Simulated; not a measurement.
# SiO2: interstitial Li, part 2 of 3

What does interstitial Li do to the electrons of SiO2 (P4_12_12 host)? The defect is relaxed in a supercell and its densities are compared with the perfect crystal's.

DFT PBE, scalar-relativistic, plane waves, PAW.

### Step 4. The neutral defect

input.yaml

```yaml
crystal:
  lattice:
    - [-4.982, 4.982, 6.963]
    - [4.982, -4.982, 6.963]
    - [4.982, 4.982, -6.963]
  atoms:
    - { symbol: Si, position: [0.1478529721, 0.1561016081, 0.298961048] }
    - { symbol: Si, position: [0.6594506281, 0.6555247313, 0.3030369987] }
    - { symbol: Si, position: [0.6550208157, 0.16335434, 0.8053312129] }
    - { symbol: Si, position: [0.1459428479, 0.632279559, 0.7942888896] }
    - { symbol: Si, position: [0.031463304, 0.231391983, -0.0004586848] }
    - { symbol: Si, position: [0.5210730666, 0.7213547117, -0.002729913] }
    - { symbol: Si, position: [0.5193695204, 0.2281816855, 0.4971782415] }
    - { symbol: Si, position: [0.0337465734, 0.7057381472, 0.492729465] }
    - { symbol: Si, position: [0.5857099985, 0.0968126336, 0.1917404663] }
    - { symbol: Si, position: [0.11168625, 0.6038156742, 0.1964669134] }
    - { symbol: Si, position: [0.0919921664, 0.0827652546, 0.687260273] }
    - { symbol: Si, position: [0.5925033314, 0.600697051, 0.6934980745] }
    - { symbol: Si, position: [0.4680962611, 0.279620091, -0.0044438615] }
    - { symbol: Si, position: [0.9716608478, 0.7756625966, -0.006597887] }
    - { symbol: Si, position: [0.9650554249, 0.2599117944, 0.4912292411] }
    - { symbol: Si, position: [0.4846738263, 0.7843571607, 0.504098586] }
    - { symbol: O, position: [0.1515378546, 0.2212822248, 0.1778617436] }
    - { symbol: O, position: [0.6552634931, 0.7231329519, 0.181042379] }
    - { symbol: O, position: [0.6477996487, 0.221083819, 0.6752093849] }
    - { symbol: O, position: [0.1451312726, 0.6735569246, 0.6550342766] }
    - { symbol: O, position: [0.1075861006, 0.4163312855, 0.0552609527] }
    - { symbol: O, position: [0.5591280459, 0.9057024843, 0.0459663152] }
    - { symbol: O, position: [0.5763806448, 0.4127922118, 0.5525838364] }
    - { symbol: O, position: [0.1033123262, 0.900388318, 0.5786768529] }
    - { symbol: O, position: [0.7760599647, 0.216789637, 0.3250507547] }
    - { symbol: O, position: [0.2993634257, 0.7274891863, 0.3169389461] }
    - { symbol: O, position: [0.2730398262, 0.2320258412, 0.8282598769], spin: 0.2 }
    - { symbol: O, position: [0.7811707088, 0.7222286328, 0.8238126526] }
    - { symbol: O, position: [0.0835083538, 0.2695475419, 0.4249158296] }
    - { symbol: O, position: [0.6186936925, 0.7774001374, 0.4525037551] }
    - { symbol: O, position: [0.5897264894, 0.2768987997, 0.9310563628] }
    - { symbol: O, position: [0.0896250002, 0.7624227898, 0.9197213603] }
    - { symbol: O, position: [0.4731775503, 0.1619534604, 0.0654628885] }
    - { symbol: O, position: [0.9828019056, 0.6565998288, 0.0652505942] }
    - { symbol: O, position: [0.9690139218, 0.1203586599, 0.5345439075] }
    - { symbol: O, position: [0.4747345535, 0.6609249553, 0.5645816458] }
    - { symbol: O, position: [0.5233600598, 0.0995731044, 0.3165507694] }
    - { symbol: O, position: [0.0573245024, 0.5955553405, 0.3226280461] }
    - { symbol: O, position: [0.0284473862, 0.095251989, 0.8154370971] }
    - { symbol: O, position: [0.5321477677, 0.601021911, 0.8199620188] }
    - { symbol: O, position: [0.3351169698, 0.1734446544, 0.4435096339] }
    - { symbol: O, position: [0.8405439043, 0.6424434368, 0.4147047002] }
    - { symbol: O, position: [0.8473456585, 0.1938988783, 0.9514548571] }
    - { symbol: O, position: [0.3357251249, 0.6450115549, 0.9398971008], spin: 0.2 }
    - { symbol: O, position: [0.5088216167, 0.4746186769, 0.1565890014] }
    - { symbol: O, position: [0.0273953045, 0.9662776683, 0.1637943745] }
    - { symbol: O, position: [0.0330371092, 0.4429955313, 0.6883286879], spin: 0.2 }
    - { symbol: O, position: [0.5382584269, 0.97299416, 0.6785817931] }
    - { symbol: Li, position: [0.2677048893, 0.4677190827, 0.9834610998], spin: 0.2 }
magnetization:
  spin_polarized: true
basis:
  ecutwfc: 420
  fft_grid_basis: typed
kpoints:
  mp_grid: { grid: [2, 2, 2] }
hamiltonian:
  xc: pbe
  pseudopotentials: { kind: paw }
scf:
  occupations: { method: gaussian, width: 0.05 }
output:
  forces: true
  stress: false
  eigenvalues: true
  bader: true
  write_density: true
  volumetric_format: npy
  populations: true
```

Run with:

```
$ dft run input.yaml --threads 4 --pin off --max-ram 10240MiB --backend cpu --events-out ev --progress --plain --runs-dir out
```

Log:

```text
Warning: RAYON_NUM_THREADS=4 ignored (pool sized by the plan → 4); use --threads N
Engine: dft, x86_64-unknown-linux-gnu
Pseudopotentials: kind: paw
Pseudopotential: Si, paw, valence charge 4, recommended cutoff 420 eV (normal), Si.paw
Pseudopotential: O, paw, valence charge 6, recommended cutoff 420 eV (normal), O.paw
Pseudopotential: Li, paw, valence charge 3, recommended cutoff 420 eV (normal), Li.paw
Functional definition: PBE
  parameter kappa = 0.804
  parameter beta = 0.06672455060314922
  exchange = pbe_x(kappa = kappa, mu = beta*pi^2/3)
  correlation = pbe_c(beta = beta)
Crystal: 49 atoms, lattice volume = 691.296 Å³
Basis set: ecut = 420 eV, 13539 PW (Γ), exchange–correlation on 144×144×144 points (8 copies of the dense FFT grid, shifted against one another)
Bands: 179, of which v1, the nominal top of the filled ones, is band 130 counted from 1 (129 counted from 0)
Symmetry: 1 space group operations
Space group: P1 (ITA 1), of the structure as read, at distance tolerance 8.8e-5 Å
Magnetic group: BNS 1.1 (UNI 1), of the structure as read, at distance tolerance 8.8e-5 Å
k-points: 8
Non-local potential: Si, projectors of the file, l = 0: 2, l = 1: 2, l = 2: 2
Non-local potential: O, projectors of the file, l = 0: 2, l = 1: 2, l = 2: 1
Non-local potential: Li, projectors of the file, l = 0: 3, l = 1: 2, l = 2: 1
PAW form: soft (Blöchl's): semilocal exchange-correlation on the pseudo side does not see the compensation charge
PAW one-centre angular grid: Si, 110 points (default); XC on 64 Gauss nodes
PAW one-centre angular grid: O, 110 points (default); XC on 64 Gauss nodes
PAW one-centre angular grid: Li, 110 points (default); XC on 64 Gauss nodes
Initial density: superposition of atomic densities (chi_scale 0.1, normalization cell, long waves kept (reshape's long-wave potential 0.17 eV rms))
Starting moments: Σ|m| = 0.8 μB on 4 of 49 sites
Initial wavefunctions: pseudopotential atomic-orbital guess
Functional: x = pbe(κ = 0.804, μ = 0.2195149727645171), c = pbe(β = 0.06672455060314922)
SCF iter   1: F=—  HF=-28614.958910 eV  |F-HF|=—  |Δ(HF+E_count)|=         —  Δρ=6.09e-2 (↑5.89e-2 ↓6.09e-2)  dr2=9.18e1  dr2_m=1.60e-1  M=0.145 μB ∫|m|=0.188 μB  β_m=0.30  ethr=3.10e-3  ⟨swp⟩=6.0  Hψ=12613  notcnv=0  defer=154
preconditioner: auto → Resta (q_TF=auto, 2.316 Å⁻¹)  ε∞=3.0  [insulator: Δε(μ)=0.164 eV  Ē_g=13.924 eV  σ=0.050 eV  W_gap=0.51  n_scr=136 (ndim 8)  ℏωp=19.6 eV  f_vac=0.095  D(μ)=7.83/eV (n_scr^D=26)  ε∞_Penn≈3.0]
spin=Collinear: Resta preconditioning applied to the charge; magnetization (m = ρ↑ − ρ↓) channel mixes plain (no charge-response kernel on spin).
SCF iter   2: F=—  HF=-28592.842660 eV  |F-HF|=—  |Δ(HF+E_count)|=    2.21e1  Δρ=2.79e-2 (↑2.66e-2 ↓2.79e-2)  dr2=1.95e1  dr2_m=8.29e-2  M=0.111 μB ∫|m|=0.149 μB  β_m=0.30  ethr=3.10e-3  ⟨swp⟩=2.9  Hψ=5512  notcnv=0  defer=684
preconditioner: auto → Kerker (q_TF=auto, 2.316 Å⁻¹)  [metal: Δε(μ)=0.004 eV  Ē_g=13.199 eV  σ=0.050 eV  W_gap=0.04  n_scr=136 (ndim 8)  ℏωp=19.6 eV  f_vac=0.106  D(μ)=7.94/eV (n_scr^D=26)]
spin=Collinear: Kerker preconditioning applied to the charge; magnetization (m = ρ↑ − ρ↓) channel mixes plain (no charge-response kernel on spin).
[... 6 lines left out ...]
spin-set hold released at iteration 7 (site moments contracting): the magnetisation degrees of freedom join the quasi-Newton model from the next iteration; the mixer history was flushed
[... 2 lines left out ...]
spin=Collinear: Resta preconditioning applied to the charge; magnetization (m = ρ↑ − ρ↓) channel mixes plain (no charge-response kernel on spin).
[... 4 lines left out ...]
SCF iter  13: F=—  HF=-28588.618918 eV  |F-HF|=—  |Δ(HF+E_count)|=   2.71e-7  Δρ=4.58e-6 (↑4.06e-6 ↓4.58e-6)  dr2=4.19e-7  dr2_m=1.04e-8  M=-0.000 μB ∫|m|=0.000 μB  β_m=0.79  ethr=2.15e-9  ⟨swp⟩=2.1  Hψ=4170  notcnv=0  defer=685
SCF iter  14: F=—  HF=-28588.618919 eV  |F-HF|=—  |Δ(HF+E_count)|=   4.51e-7  Δρ=1.00e-6 (↑9.63e-7 ↓1.00e-6)  dr2=3.61e-8  dr2_m=4.76e-10  M=-0.000 μB ∫|m|=0.000 μB  β_m=0.90  ethr=3.86e-11  ⟨swp⟩=16.1  Hψ=18187  notcnv=0
SCF iter  15: F=-28588.618919 eV  HF=-28588.618919 eV  |F-HF|=7.33e-9  |Δ(HF+E_count)|=   7.11e-8  Δρ=8.09e-7 (↑8.01e-7 ↓8.09e-7)  dr2=1.37e-8  dr2_m=1.14e-12  M=-0.000 μB ∫|m|=0.000 μB  ethr=1.39e-11  ⟨swp⟩=4.2  Hψ=7841  notcnv=0
SCF 1 converged in 15 iterations: F = -28588.618919 eV  dr2 = 1.37e-8
WARN: the starting moments were not kept: the SCF closed with an absolute magnetisation of 5.1e-6 μB, where they sum to 0.8 μB in size (4 sites). That is at most 0.1 of that sum. Measured as dr2_m measures the in/out step, that magnetisation stands 2.9e-13 eV from none, at or under the dr2_threshold of 1.0e-7 eV: it is no larger than a step whose dr2_m would equal this threshold. The system may hold no moment; this SCF shows only that its start led to no more than that. To try another start: raise the starting moments (crystal.atoms[].spin, magnetization.per_species, magnetization.initial_magnetization, or on a non-collinear deck that types none of these the spinor_matrix: blocks that start its atoms; where the total moment is fixed, keep their sum and leave initial_magnetization as it is; typed ones take the place of any that the run laid by itself, positive ones on a crystal's lanthanoids without a Hubbard term where scf.initial_density.shell_occupations: [] is typed) or, if the notice of its spin-set hold's release reads "site moments contracting" or "site moments show no strong build", lengthen the hold (scf.mixing.spin_hold: { on: { confirm: 4 } }). Each may lead to a state that holds a moment. A second SCF, from the converged charge density, with the starting moments and any scf.initial_density.shell_occupations laid on it anew, would have followed, and was not run: the deck does not ask for one (magnetization.retry_lost_moments is false, the default). To let it run, set magnetization.retry_lost_moments: true and run the deck again, where that key's refused combinations let it; where memory then withholds it, that run's warning says so.
SCF converged after 15 iterations
Magnetization: -0.0000 μB (129.5000 up, 129.5000 down)
Absolute magnetization: 0.0000 μB (∫|ρ↑−ρ↓|, with the PAW one-centre terms)
Spin contamination: 0.0000 ħ² per cell (⟨S²⟩ above its minimum at these occupations)
Per-site moments (μB) at R_I (Å): [(-1.1332099546873963e-8, 0.6692861960160056), (-2.7118569369075202e-8, 0.6708118994507937), (-4.746386662178438e-9, 0.669190488961182), (-2.5800128059646813e-8, 0.6672493313176635), (-3.1398794902137386e-8, 0.6704697169686263), (-1.5609183190297615e-8, 0.6705273717018624), (-1.568252138706469e-9, 0.6703312525991397), (-3.7275957385717495e-8, 0.6730837659731159), (-1.104859052878094e-9, 0.6692576937790422), (-4.847428553538519e-8, 0.6681378131711933), (-1.7553086663172163e-8, 0.6698463624536998), (-1.221156098088303e-8, 0.6696714671522659), (-7.621869033045293e-9, 0.665781202503665), (-2.1534392028187574e-8, 0.6682079077753491), (-1.2458344125149853e-8, 0.6699728197093426), (-2.4024668556728804e-8, 0.6701249978905889), (8.435429938090419e-9, 0.6710359080345477), (1.3423425022735726e-8, 0.6724659744767961), (-1.9100019554849314e-8, 0.669190488961182), (3.385913623556364e-8, 0.6672493313176635), (7.820032276780285e-8, 0.6880527051989762), (-2.1591869491500414e-8, 0.6706186220186344), (-8.8132031749173e-9, 0.6704673339877135), (2.8864590011842294e-8, 0.6698463624536998), (-3.10458822719712e-8, 0.6699728197093426), (8.930818379990517e-8, 0.6765863377572138), (-1.3251153640802915e-8, 0.6833181271310307), (-3.2942129740980204e-9, 0.6687164747271203), (4.87936642688177e-10, 0.6700286138513869), (1.8332346559552433e-8, 0.6713032072577618), (-1.0186711023424611e-8, 0.665781202503665), (4.4552667099184135e-8, 0.6697289862494299), (-1.717774116714557e-8, 0.6657996654017988), (5.2715282705347056e-8, 0.6702704115209456), (1.0925297176983227e-8, 0.6724423124844582), (5.097496892544036e-9, 0.6706118170972823), (-2.239891556029325e-8, 0.6692576937790422), (4.4367901772715066e-8, 0.6681378131711933), (2.4354852762246396e-8, 0.6727744977421586), (4.308212309460062e-9, 0.6705273717018624), (-1.1220313814979304e-8, 0.6703312525991397), (3.773744480269222e-8, 0.6708118994507937), (-9.149361139052438e-9, 0.6704697169686263), (1.469307025015227e-8, 0.6859848855423311), (3.318780695397177e-8, 0.6827088530503194), (-6.901830735047214e-9, 0.6682079077753491), (1.6080658011720799e-9, 0.679540640682965), (-1.4752683947967314e-8, 0.6701249978905889), (-4.177467085422406e-8, 0.8606761222673726)]
Free energy (F): -28588.618919 eV
Harris-Foulkes:  -28588.618919 eV  (|F-HF|=7.33e-9)
Internal energy: -28588.608600 eV  (E = F + TS)
E sigma→0 (E₀):  -28588.613759 eV
Entropy (-TS):   -0.010319 eV (-0.211 meV/atom)
Fermi energy:    7.787141 eV
--- Per-component energies (eV) ---
  E_band       = -1452.459342
  E_kinetic    = 6443.550975
  E_local      = -17720.013282  (includes V_loc(G=0)·N_el)
  E_nonlocal   = 1883.420249
  E_hartree    = 6488.124370
  E_xc         = -3275.983460
  E_vxc        = -3803.450601  (∫ρ·V_xc dr)
  E_paw        = -13315.333395  (= ΣΔE_a)
  E_vpaw       = -1232.293426  (= ΣTr[D̂ρ^β])
  E_aug_tail   = 0.082266  (compensation charges beyond the density's cutoff)
  E_ewald      = -9092.456324
  E_smearing   = -0.010319  (= −TS)
  E_closure    = -0.000000  (closes the sum)
  Σ components = -28588.618919   (vs F -28588.618919, Δ=0.00e0)
--- Forces (eV/Å), atoms counted from 1 ---
  atom   1  Si    -0.00843797    -0.00423736    -0.00355477
  atom   2  Si     0.00004023     0.00567082    -0.00483423
  atom   3  Si     0.00595140    -0.00065434    -0.01559331
  atom   4  Si     0.01749840    -0.04500765     0.01985559
  atom   5  Si     0.00692168    -0.01039100     0.01516806
  atom   6  Si     0.00317051    -0.00221566    -0.01198358
  atom   7  Si    -0.00628003    -0.00311975     0.00600496
  atom   8  Si    -0.00311142    -0.00788075     0.00125026
  atom   9  Si    -0.00844667     0.00021359     0.00144194
  atom  10  Si    -0.00687367     0.00410946     0.00088772
  atom  11  Si    -0.00682417     0.00987172    -0.00325026
  atom  12  Si     0.00438964     0.01262665    -0.00871265
  atom  13  Si    -0.01184560     0.02596022    -0.00509872
  atom  14  Si    -0.00526952     0.01270752     0.00333499
  atom  15  Si     0.01097407    -0.00802032     0.00443218
  atom  16  Si     0.00580771    -0.00823677     0.00656454
  atom  17  O     -0.00021751     0.00402864    -0.00239891
  atom  18  O      0.00061724     0.00153866    -0.00442022
  atom  19  O     -0.00285611    -0.00573591     0.00572888
  atom  20  O      0.00152806     0.00126144     0.00550171
  atom  21  O     -0.00371488     0.00390752    -0.00660428
  atom  22  O     -0.00509731    -0.00351501    -0.00223860
  atom  23  O      0.00057128    -0.00452788    -0.00177861
  atom  24  O      0.00980613    -0.00015814    -0.00121073
  atom  25  O     -0.00253832     0.00191218    -0.00405308
  atom  26  O      0.00415299     0.00422202    -0.00136391
  atom  27  O      0.01315508     0.00595396     0.00203678
  atom  28  O     -0.00319097    -0.01261380    -0.00288780
  atom  29  O      0.00109448    -0.00653805     0.00168255
  atom  30  O      0.00194011     0.01240716     0.00482671
  atom  31  O     -0.00938408    -0.00068355     0.00634803
  atom  32  O      0.00068006    -0.00886482    -0.00268752
  atom  33  O     -0.00062831     0.00250201    -0.00194306
  atom  34  O      0.00268995    -0.00392003     0.00269015
  atom  35  O     -0.01340080     0.00979393    -0.01077471
  atom  36  O     -0.00002763     0.00031006    -0.00089364
  atom  37  O      0.01076526    -0.00158348    -0.00557089
  atom  38  O      0.00660101     0.00501875     0.00189643
  atom  39  O     -0.00259420    -0.00037669     0.00342950
  atom  40  O     -0.00533633    -0.00318995     0.00342729
  atom  41  O      0.00577308     0.00185904     0.00154043
  atom  42  O     -0.00007504    -0.00195184     0.00845013
  atom  43  O      0.00572290    -0.00207443    -0.00189148
  atom  44  O     -0.00511618     0.00439458     0.01201334
  atom  45  O     -0.00339076    -0.01451872    -0.00113258
  atom  46  O      0.01505035     0.00203735    -0.00057687
  atom  47  O     -0.00895837    -0.00012350    -0.00776627
  atom  48  O      0.00035829     0.00393276     0.00583504
  atom  49  Li    -0.01164943     0.02390568    -0.01112237
  max |Σ_I F_I| component: 6.35e-6 eV/Å
--- Band table (eV; the first three rows and the last of 16) ---
[... 4 lines left out ...]
--- Löwdin populations: 49 sites ---
  site symbol       q [e]    m [muB]
     0     Si      2.2179    -0.0000
     1     Si      2.2471    -0.0000
     2     Si      2.2163    -0.0000
     3     Si      2.2593    -0.0000
     4     Si      2.2365    -0.0000
     5     Si      2.2347    -0.0000
     6     Si      2.2173    -0.0000
     7     Si      2.2348    -0.0000
     8     Si      2.2173    -0.0000
     9     Si      2.2566    -0.0000
    10     Si      2.2492    -0.0000
    11     Si      2.2180    -0.0000
    12     Si      2.2455    -0.0000
    13     Si      2.2207    -0.0000
    14     Si      2.2365    -0.0000
    15     Si      2.2335    -0.0000
    16      O      6.7870     0.0000
    17      O      6.7830     0.0000
    18      O      6.7903    -0.0000
    19      O      6.7803     0.0000
    20      O      6.8190     0.0000
    21      O      6.7859    -0.0000
    22      O      6.7905    -0.0000
    23      O      6.7846     0.0000
    24      O      6.7880    -0.0000
    25      O      6.7934     0.0000
    26      O      6.8258    -0.0000
    27      O      6.7916     0.0000
    28      O      6.7887    -0.0000
    29      O      6.7854     0.0000
    30      O      6.7853    -0.0000
    31      O      6.7864     0.0000
    32      O      6.7855    -0.0000
    33      O      6.7872     0.0000
    34      O      6.7840     0.0000
    35      O      6.7889     0.0000
    36      O      6.7901    -0.0000
    37      O      6.7807     0.0000
    38      O      6.7833     0.0000
    39      O      6.7879     0.0000
    40      O      6.7902    -0.0000
    41      O      6.7842     0.0000
    42      O      6.7858    -0.0000
    43      O      6.8194    -0.0000
    44      O      6.8234     0.0000
    45      O      6.7922    -0.0000
    46      O      6.8000    -0.0000
    47      O      6.7888    -0.0000
    48     Li      2.3596    -0.0000
  spilling = 0.013754 (of n_electrons = 259.000000)
--- Bader charges: 49 sites ---
  site symbol  charge [e]  shift [e]    m [muB]
     0     Si      3.2905     0.0107     0.0000
     1     Si      3.2707     0.0104     0.0000
     2     Si      3.2912     0.0106     0.0000
     3     Si      3.2643     0.0099     0.0000
     4     Si      3.2726     0.0104     0.0000
     5     Si      3.2740     0.0104     0.0000
     6     Si      3.2908     0.0108     0.0000
     7     Si      3.2759     0.0106     0.0000
     8     Si      3.2904     0.0107     0.0000
     9     Si      3.2657     0.0099     0.0000
    10     Si      3.2699     0.0103     0.0000
    11     Si      3.2904     0.0107     0.0000
    12     Si      3.2705     0.0098     0.0000
    13     Si      3.2901     0.0103     0.0000
    14     Si      3.2783     0.0105     0.0000
    15     Si      3.2812     0.0105     0.0000
    16      O     -1.6582     0.0054     0.0000
    17      O     -1.6664     0.0054     0.0000
    18      O     -1.6596     0.0054     0.0000
    19      O     -1.6663     0.0050     0.0000
    20      O     -1.6884     0.0045     0.0000
    21      O     -1.6594     0.0054     0.0000
    22      O     -1.6573     0.0054     0.0000
    23      O     -1.6763     0.0054     0.0000
    24      O     -1.6631     0.0053     0.0000
    25      O     -1.6798     0.0050     0.0000
    26      O     -1.6880     0.0046     0.0000
    27      O     -1.6606     0.0053     0.0000
    28      O     -1.6590     0.0054     0.0000
    29      O     -1.6677     0.0054     0.0000
    30      O     -1.6646     0.0051     0.0000
    31      O     -1.6704     0.0054     0.0000
    32      O     -1.6657     0.0051     0.0000
    33      O     -1.6693     0.0054     0.0000
    34      O     -1.6676     0.0054     0.0000
    35      O     -1.6584     0.0054     0.0000
    36      O     -1.6589     0.0054     0.0000
    37      O     -1.6647     0.0051     0.0000
    38      O     -1.6688     0.0054     0.0000
    39      O     -1.6588     0.0054     0.0000
    40      O     -1.6571     0.0054     0.0000
    41      O     -1.6747     0.0054     0.0000
    42      O     -1.6588     0.0054     0.0000
    43      O     -1.6888     0.0045     0.0000
    44      O     -1.6879     0.0046     0.0000
    45      O     -1.6619     0.0050     0.0000
    46      O     -1.6830     0.0049     0.0000
    47      O     -1.6621     0.0053     0.0000
    48     Li      0.9050     0.0005     0.0000
  estimated error of the sums over rays = 5.0e-4 e
```

Wall time 2 min (4 threads of AMD EPYC 9R45 (Zen 5), shared host); peak memory 3.5 GiB.

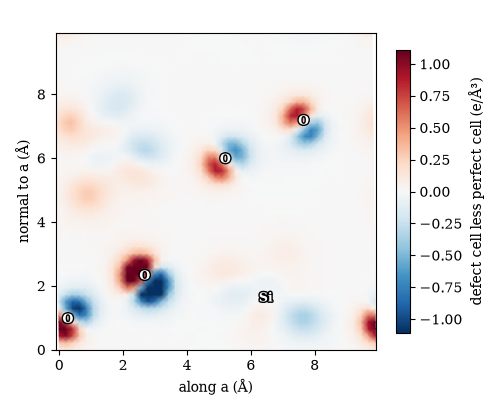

Density of the defect cell less that of the perfect one in a lattice plane of the grid's cell (edges 9.91 and 9.91 Å, at 0.815 of the third edge), which holds Si and O; moved atoms show as pairs of gain and loss.

(Continued in part 3 of 3.)
